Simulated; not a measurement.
## MnSb: geometry relaxation (part 1 of 2)

- system: MnSb (P6₃/mmc, 4 atoms in the cell)
- method: DFT r2SCAN, scalar-relativistic, plane waves, PAW, spin-polarised

The structure derives from an entry of the Crystallography Open Database. Figures and captions count atoms from 1; the log counts them from 0 in places.

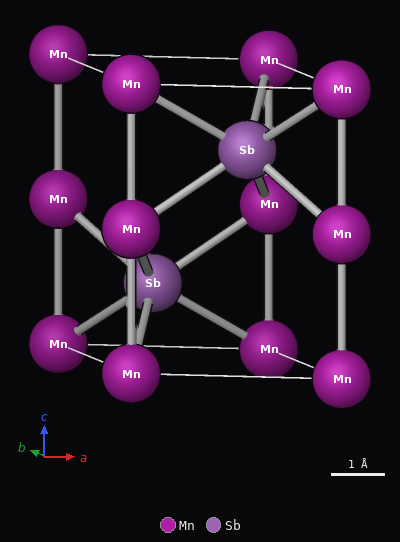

The input geometry (ball-and-stick view of the cell of the calculation, seen slightly off an axis). Near neighbours in the crystal (not all of them lie inside the picture): Mn has 2 Mn at 2.81 Å and 6 Sb at 2.75 Å; Sb has 6 Mn at 2.75 Å.

**Input**
```yaml
crystal:
  lattice:
    - [4.1019210465, 0.0, 0.0]
    - [-2.0509605232, 3.5523678306, 0.0]
    - [0.0, 0.0, 5.6199291356]
  atoms:
    - { symbol: Mn, position: [0.0, 0.0, 0.0], spin: 3.5 }
    - { symbol: Mn, position: [0.0, 0.0, 0.5], spin: 3.5 }
    - { symbol: Sb, position: [0.3333333333, 0.6666666667, 0.25] }
    - { symbol: Sb, position: [0.6666666667, 0.3333333333, 0.75] }
basis:
  ecutwfc: 500
  ecutrho_ratio: 4
kpoints:
  mp_grid: { grid: [12, 12, 8] }
hamiltonian:
  xc: r2scan
scf:
  occupations: { method: gaussian, width: 0.05 }
output:
  forces: true
  stress: true
  eigenvalues: true
  populations: true
magnetization:
  spin_polarized: true
relax:
  f_tol: 0.02
  max_steps: 40
  cell: { stress_tol: 0.2, fix: [volume] }
```

Hardware: 2 threads of Intel Xeon @ 2.50GHz (Skylake/Cascade Lake), 32 GiB of memory available, shared host.

Run as:
```bash
dft run input.yaml --threads 2 --pin off --max-ram 5120MiB --backend cpu --events-out ev --progress --plain --runs-dir out
```

**Log**
```
Engine: dft, x86_64-unknown-linux-gnu
Pseudopotentials: kind: paw
Pseudopotential: Mn, paw, valence charge 15, recommended cutoff 500 eV (meta_gga), Mn.paw
Pseudopotential: Sb, paw, valence charge 15, recommended cutoff 500 eV (meta_gga), Sb.paw
Functional definition: r2SCAN
  parameter k0 = 0.174
  parameter k1 = 0.065
  parameter a1 = 4.9479
  exchange = r2scan_x(k0 = k0, k1 = k1, a1 = a1)
  correlation = r2scan_c
Crystal: 4 atoms, lattice volume = 81.891 Å³
Basis set: ecut = 500 eV, 2091 PW (Γ), exchange–correlation on 120×120×180 points (64 copies of the dense FFT grid, shifted against one another)
Bands: 41, of which v1, the nominal top of the filled ones, is band 30 counted from 1 (29 counted from 0)
Symmetry: 24 space group operations
Space group: P63/mmc (ITA 194), of the structure as read, at distance tolerance 4.3e-5 Å
Magnetic group: BNS 194.263 (UNI 1493), of the structure as read, at distance tolerance 4.3e-5 Å
k-points: 95 of 1152
Non-local potential: Mn, projectors of the file, l = 0: 3, l = 1: 2, l = 2: 3, l = 3: 1
Non-local potential: Sb, projectors of the file, l = 0: 2, l = 1: 2, l = 2: 2, l = 3: 2
PAW form: soft (Blöchl's): semilocal exchange-correlation on the pseudo side does not see the compensation charge
PAW frozen core: Mn, regenerated for the run's functional (the file was generated under x = pbe(κ = 0.804, μ = 0.2195149727645171), c = pbe(β = 0.06672455060314922))
PAW frozen core: Sb, regenerated for the run's functional (the file was generated under x = pbe(κ = 0.804, μ = 0.2195149727645171), c = pbe(β = 0.06672455060314922))
PAW one-centre angular grid: Mn, 590 points (default); XC on 160 Gauss nodes
PAW one-centre angular grid: Sb, 590 points (default); XC on 160 Gauss nodes
Initial density: superposition of atomic densities (chi_scale 0.1, normalization cell)
Starting moments: Σ|m| = 7 μB on 2 of 4 sites
Initial wavefunctions: pseudopotential atomic-orbital guess
Functional: x = r2scan, c = r2scan; τ floored in thin density (d = 2e-4 eV/Å³)
iter 1 solved again at ethr=8.26e-4 eV; its pass at ethr=3.10e-3 eV (dr2=4.95e-1 eV) is discarded
SCF iter   1: F=—  HF=-20805.554835 eV  |F-HF|=—  |Δ(HF+E_count)|=         —  Δρ=2.61e-2 (↑2.61e-2 ↓2.53e-2)  dr2=5.40e-1  dr2_τ=1.14e-2  dr2_m=3.87e-1  M=6.967 μB ∫|m|=7.692 μB  β_m=1.00  ethr=8.26e-4  ⟨swp⟩=3.0  Hψ=45341  notcnv=0
Mixer restart at iter 1: flushing history
eigensolver tolerance schedule calibrated: the retry pair's looser diagonalisation under-reported the residual by θ = 0.08 (0.15/decade); ethr = c·dr2/N_el runs at the constant in force after the calibration composes with the one it found (an armed cap, an earlier calibration), c = 4.7e-2
preconditioner: auto → Kerker (q_TF=auto, 2.590 Å⁻¹)  [metal: Δε(μ)=0.011 eV  Ē_g=8.148 eV  σ=0.050 eV  W_gap=0.12  n_scr=22 (ndim 8)  ℏωp=20.1 eV  f_vac=0.000  D(μ)=2.45/eV (n_scr^D=22)]
spin=Collinear: Kerker preconditioning applied to the charge; magnetization (m = ρ↑ − ρ↓) channel mixes plain (no charge-response kernel on spin).
SCF iter   2: F=—  HF=-20806.066312 eV  |F-HF|=—  |Δ(HF+E_count)|=   5.11e-1  Δρ=1.26e-2 (↑1.26e-2 ↓1.09e-2)  dr2=4.81e-1  dr2_τ=1.72e-3  dr2_m=1.56e-2  M=6.932 μB ∫|m|=7.957 μB  β_m=1.00  ethr=4.27e-4  ⟨swp⟩=3.4  Hψ=18151  notcnv=0  defer=397  κ⁻¹=1.0e0(r=1)
SCF iter   3: F=—  HF=-20806.593634 eV  |F-HF|=—  |Δ(HF+E_count)|=   5.27e-1  Δρ=1.00e-2 (↑1.00e-2 ↓9.00e-3)  dr2=4.19e-1  dr2_τ=1.03e-3  dr2_m=9.98e-4  M=6.936 μB ∫|m|=8.057 μB  β_m=1.00  ethr=3.80e-4  ⟨swp⟩=2.0  Hψ=10749  notcnv=0  defer=651  κ⁻¹=2.6e-2(r=2)
SCF iter   4: F=—  HF=-20807.151333 eV  |F-HF|=—  |Δ(HF+E_count)|=   5.58e-1  Δρ=3.99e-3 (↑3.96e-3 ↓3.99e-3)  dr2=1.16e-1  dr2_τ=2.51e-4  dr2_m=6.08e-4  M=6.983 μB ∫|m|=8.166 μB  β_m=1.00  ethr=3.31e-4  ⟨swp⟩=3.0  Hψ=16490  notcnv=0  defer=653  κ⁻¹=1.7e-2(r=3)
SCF iter   5: F=—  HF=-20806.995682 eV  |F-HF|=—  |Δ(HF+E_count)|=         —  Δρ=4.21e-3 (↑4.21e-3 ↓3.57e-3)  dr2=2.53e-2  dr2_τ=6.25e-4  dr2_m=3.14e-4  M=7.019 μB ∫|m|=8.165 μB  β_m=1.00  ethr=9.20e-5  ⟨swp⟩=2.5  Hψ=16378  notcnv=0  defer=654
Mixer restart at iter 5: flushing history
SCF iter   6: F=—  HF=-20807.054610 eV  |F-HF|=—  |Δ(HF+E_count)|=   5.89e-2  Δρ=3.35e-3 (↑2.55e-3 ↓3.35e-3)  dr2=1.55e-2  dr2_τ=4.01e-4  dr2_m=2.63e-4  M=7.040 μB ∫|m|=8.189 μB  β_m=1.00  ethr=2.00e-5  ⟨swp⟩=2.0  Hψ=13990  notcnv=0  defer=650  κ⁻¹=1.0e0(r=1)
SCF iter   7: F=—  HF=-20807.126574 eV  |F-HF|=—  |Δ(HF+E_count)|=   7.20e-2  Δρ=2.19e-3 (↑1.24e-3 ↓2.19e-3)  dr2=7.23e-3  dr2_τ=8.57e-5  dr2_m=2.95e-4  M=7.093 μB ∫|m|=8.244 μB  β_m=1.00  ethr=1.23e-5  ⟨swp⟩=2.0  Hψ=14814  notcnv=0  defer=650  κ⁻¹=8.6e-2(r=2)
SCF iter   8: F=—  HF=-20807.139689 eV  |F-HF|=—  |Δ(HF+E_count)|=   1.31e-2  Δρ=1.64e-3 (↑9.68e-4 ↓1.64e-3)  dr2=5.70e-3  dr2_τ=3.31e-5  dr2_m=1.36e-4  M=7.124 μB ∫|m|=8.272 μB  β_m=1.00  ethr=5.72e-6  ⟨swp⟩=2.0  Hψ=14346  notcnv=0  defer=650  κ⁻¹=9.5e-3(r=3)
SCF iter   9: F=—  HF=-20807.144244 eV  |F-HF|=—  |Δ(HF+E_count)|=   4.56e-3  Δρ=7.15e-4 (↑4.37e-4 ↓7.15e-4)  dr2=5.20e-4  dr2_τ=7.92e-6  dr2_m=1.34e-4  M=7.173 μB ∫|m|=8.311 μB  β_m=1.00  ethr=4.51e-6  ⟨swp⟩=2.0  Hψ=14932  notcnv=0  defer=650  κ⁻¹=1.9e-3(r=4)
SCF iter  10: F=—  HF=-20807.144449 eV  |F-HF|=—  |Δ(HF+E_count)|=   2.05e-4  Δρ=3.07e-4 (↑3.07e-4 ↓2.49e-4)  dr2=2.78e-4  dr2_τ=1.38e-6  dr2_m=1.14e-6  M=7.161 μB ∫|m|=8.301 μB  β_m=1.00  ethr=4.11e-7  ⟨swp⟩=2.0  Hψ=14565  notcnv=0  defer=649  κ⁻¹=1.1e-3(r=5)
SCF iter  11: F=—  HF=-20807.144660 eV  |F-HF|=—  |Δ(HF+E_count)|=   2.11e-4  Δρ=2.30e-4 (↑1.35e-4 ↓2.30e-4)  dr2=5.04e-5  dr2_τ=5.99e-7  dr2_m=1.74e-5  M=7.161 μB ∫|m|=8.301 μB  β_m=1.00  ethr=2.20e-7  ⟨swp⟩=2.0  Hψ=13414  notcnv=0  defer=649  κ⁻¹=6.7e-4(r=6)
SCF iter  12: F=—  HF=-20807.144667 eV  |F-HF|=—  |Δ(HF+E_count)|=   7.24e-6  Δρ=4.30e-5 (↑4.27e-5 ↓4.30e-5)  dr2=4.49e-6  dr2_τ=6.71e-8  dr2_m=1.83e-7  M=7.161 μB ∫|m|=8.301 μB  β_m=1.00  ethr=3.99e-8  ⟨swp⟩=2.0  Hψ=13476  notcnv=0  defer=649  κ⁻¹=3.8e-4(r=7)
SCF iter  13: F=—  HF=-20807.144665 eV  |F-HF|=—  |Δ(HF+E_count)|=   2.07e-6  Δρ=4.49e-5 (↑2.73e-5 ↓4.49e-5)  dr2=2.59e-6  dr2_τ=2.78e-8  dr2_m=2.09e-7  M=7.162 μB ∫|m|=8.302 μB  β_m=1.00  ethr=3.55e-9  ⟨swp⟩=2.0  Hψ=13479  notcnv=0  defer=649  κ⁻¹=2.0e-5(r=8)
SCF iter  14: F=—  HF=-20807.144683 eV  |F-HF|=—  |Δ(HF+E_count)|=   1.87e-5  Δρ=2.24e-5 (↑1.41e-5 ↓2.24e-5)  dr2=4.34e-7  dr2_τ=5.97e-9  dr2_m=7.71e-8  M=7.162 μB ∫|m|=8.301 μB  β_m=1.00  ethr=2.05e-9  ⟨swp⟩=2.1  Hψ=13493  notcnv=0  defer=649  κ⁻¹=6.4e-6(r=8)
SCF iter  15: F=—  HF=-20807.144688 eV  |F-HF|=—  |Δ(HF+E_count)|=   4.84e-6  Δρ=1.27e-5 (↑8.68e-6 ↓1.27e-5)  dr2=1.74e-7  dr2_τ=2.66e-9  dr2_m=1.10e-8  M=7.161 μB ∫|m|=8.301 μB  β_m=1.00  ethr=3.43e-10  ⟨swp⟩=2.1  Hψ=13500  notcnv=0  defer=649  κ⁻¹=2.0e-6(r=8)
SCF iter  16: F=—  HF=-20807.144689 eV  |F-HF|=—  |Δ(HF+E_count)|=   8.75e-7  Δρ=6.37e-6 (↑6.37e-6 ↓5.47e-6)  dr2=6.16e-8  dr2_τ=6.27e-10  dr2_m=1.33e-9  M=7.161 μB ∫|m|=8.300 μB  β_m=1.00  ethr=1.38e-10  ⟨swp⟩=2.0  Hψ=13491  notcnv=0  defer=649  κ⁻¹=1.2e-6(r=8)
SCF iter  17: F=-20807.144689 eV  HF=-20807.144689 eV  |F-HF|=1.77e-8  |Δ(HF+E_count)|=   3.64e-9  Δρ=3.68e-6 (↑3.68e-6 ↓2.32e-6)  dr2=1.08e-8  dr2_τ=1.79e-10  dr2_m=8.75e-10  M=7.161 μB ∫|m|=8.300 μB  ethr=4.87e-11  ⟨swp⟩=8.1  Hψ=36222  notcnv=0
SCF 1 converged in 17 iterations: F = -20807.144689 eV  dr2 = 1.08e-8
  greatest PAW one-centre occupation: 1.004 electrons in one spin orbital (limit 2), on the Mn atom at site 1 (counted from 0), in its partial waves of l = 1
relax step   1: F+E_penalty+E_count = -20807.14468908 eV  Δ(F+E_penalty+E_count) = +0.000e0 eV  max|allowed force component| = 9.252e-18 eV/Å  Δτ_max = 0.0000 Å  P = +3.284 GPa  Ω = 81.891 Å³  fix = [volume]  reactions: volume +3.284 GPa  (17 SCF iters, dr2 threshold 1.00e-7 eV, accepted)
Initial density: handed on by an earlier stage of this run
Starting moments: Σ|m| = 7 μB on 2 of 4 sites; this step starts from the density that it was given
Initial wavefunctions: those handed on with the density
iter 1 solved again at ethr=4.16e-7 eV; its pass at ethr=3.10e-3 eV (dr2=2.49e-4 eV) is discarded
SCF iter   1: F=—  HF=-20807.143908 eV  |F-HF|=—  |Δ(HF+E_count)|=         —  Δρ=4.61e-4 (↑4.61e-4 ↓4.22e-4)  dr2=2.44e-4  dr2_τ=3.84e-4  dr2_m=8.27e-5  M=7.171 μB ∫|m|=8.307 μB  β_m=1.00  ethr=4.16e-7  ⟨swp⟩=2.6  Hψ=42861  notcnv=0
preconditioner: auto → none  [metal: Δε(μ)=0.026 eV  Ē_g=8.463 eV  σ=0.050 eV  W_gap=0.28  n_scr=8 (ndim 8)  ℏωp=20.1 eV  f_vac=0.004  D(μ)=1.71/eV (n_scr^D=8)]
SCF iter   2: F=—  HF=-20807.145576 eV  |F-HF|=—  |Δ(HF+E_count)|=   1.67e-3  Δρ=1.82e-4 (↑1.52e-4 ↓1.82e-4)  dr2=4.68e-5  dr2_τ=4.80e-7  dr2_m=3.14e-6  M=7.171 μB ∫|m|=8.307 μB  β_m=1.00  ethr=4.07e-7  ⟨swp⟩=2.1  Hψ=13563  notcnv=0  κ⁻¹=1.0e0(r=1)
SCF iter   3: F=—  HF=-20807.145627 eV  |F-HF|=—  |Δ(HF+E_count)|=   5.07e-5  Δρ=1.28e-4 (↑1.08e-4 ↓1.28e-4)  dr2=2.13e-5  dr2_τ=1.01e-7  dr2_m=1.09e-6  M=7.172 μB ∫|m|=8.307 μB  β_m=1.00  ethr=7.81e-8  ⟨swp⟩=2.0  Hψ=9893  notcnv=0  κ⁻¹=1.9e-2(r=2)
SCF iter   4: F=—  HF=-20807.145664 eV  |F-HF|=—  |Δ(HF+E_count)|=   3.71e-5  Δρ=6.79e-5 (↑5.91e-5 ↓6.79e-5)  dr2=4.93e-6  dr2_τ=2.93e-8  dr2_m=3.36e-7  M=7.174 μB ∫|m|=8.308 μB  β_m=1.00  ethr=3.56e-8  ⟨swp⟩=2.0  Hψ=9903  notcnv=0  κ⁻¹=4.3e-3(r=3)
SCF iter   5: F=—  HF=-20807.145683 eV  |F-HF|=—  |Δ(HF+E_count)|=   1.96e-5  Δρ=2.81e-5 (↑2.28e-5 ↓2.81e-5)  dr2=7.58e-7  dr2_τ=3.38e-9  dr2_m=6.71e-8  M=7.176 μB ∫|m|=8.309 μB  β_m=1.00  ethr=8.22e-9  ⟨swp⟩=2.0  Hψ=13475  notcnv=0  κ⁻¹=2.3e-4(r=4)
SCF iter   6: F=—  HF=-20807.145688 eV  |F-HF|=—  |Δ(HF+E_count)|=   4.80e-6  Δρ=1.51e-5 (↑8.06e-6 ↓1.51e-5)  dr2=1.41e-7  dr2_τ=1.14e-9  dr2_m=3.83e-8  M=7.177 μB ∫|m|=8.310 μB  β_m=1.00  ethr=1.26e-9  ⟨swp⟩=2.0  Hψ=13475  notcnv=0  κ⁻¹=5.1e-5(r=5)
SCF iter   7: F=—  HF=-20807.145690 eV  |F-HF|=—  |Δ(HF+E_count)|=   1.40e-6  Δρ=6.62e-6 (↑4.34e-6 ↓6.62e-6)  dr2=5.77e-8  dr2_τ=3.91e-10  dr2_m=5.30e-9  M=7.177 μB ∫|m|=8.310 μB  β_m=1.00  ethr=2.35e-10  ⟨swp⟩=2.0  Hψ=13490  notcnv=0  κ⁻¹=1.1e-5(r=6)
SCF iter   8: F=—  HF=-20807.145690 eV  |F-HF|=—  |Δ(HF+E_count)|=   3.21e-7  Δρ=4.71e-6 (↑3.41e-6 ↓4.71e-6)  dr2=3.29e-8  dr2_τ=2.36e-10  dr2_m=3.10e-9  M=7.177 μB ∫|m|=8.311 μB  β_m=1.00  ethr=9.62e-11  ⟨swp⟩=2.0  Hψ=12417  notcnv=0  κ⁻¹=4.1e-6(r=7)
SCF iter   9: F=-20807.145690 eV  HF=-20807.145690 eV  |F-HF|=2.27e-7  |Δ(HF+E_count)|=   5.13e-7  Δρ=1.10e-5 (↑5.61e-6 ↓1.10e-5)  dr2=2.85e-7  dr2_τ=7.98e-10  dr2_m=6.47e-9  M=7.178 μB ∫|m|=8.311 μB  ethr=5.49e-11  ⟨swp⟩=2.0  Hψ=26811  notcnv=0
the search or the solves at the SCF's close seem to have found levels that the self-consistency loop had missed (the run counts 1). By its estimate they hold under 1e-12 electrons; where the run keeps them, the occupations were computed again with them
SCF 2 converged in 9 iterations: F = -20807.145690 eV  dr2 = 2.85e-7
relax step   2: F+E_penalty+E_count = -20807.14569016 eV  Δ(F+E_penalty+E_count) = -1.001e-3 eV  max|allowed force component| = 3.238e-17 eV/Å  Δτ_max = 0.0000 Å  P = +3.364 GPa  Ω = 81.891 Å³  energy of the carried Pulay correction = +1.445e-5 eV  fix = [volume]  reactions: volume +3.364 GPa  (9 SCF iters, dr2 threshold 4.00e-7 eV, accepted)
Initial wavefunctions: pseudopotential atomic-orbital guess (no wavefunctions were taken with the density)
iter 1 solved again at ethr=1.29e-7 eV; its pass at ethr=3.10e-3 eV (dr2=7.77e-5 eV) is discarded
```

Timing: the r2SCAN fixed-volume relaxation behind this (4 atoms in its input) took 2.5 min of wall time on 2 threads of Intel Xeon Platinum 8259CL (Skylake/Cascade Lake). The machine was shared with other jobs. The program was a development build.
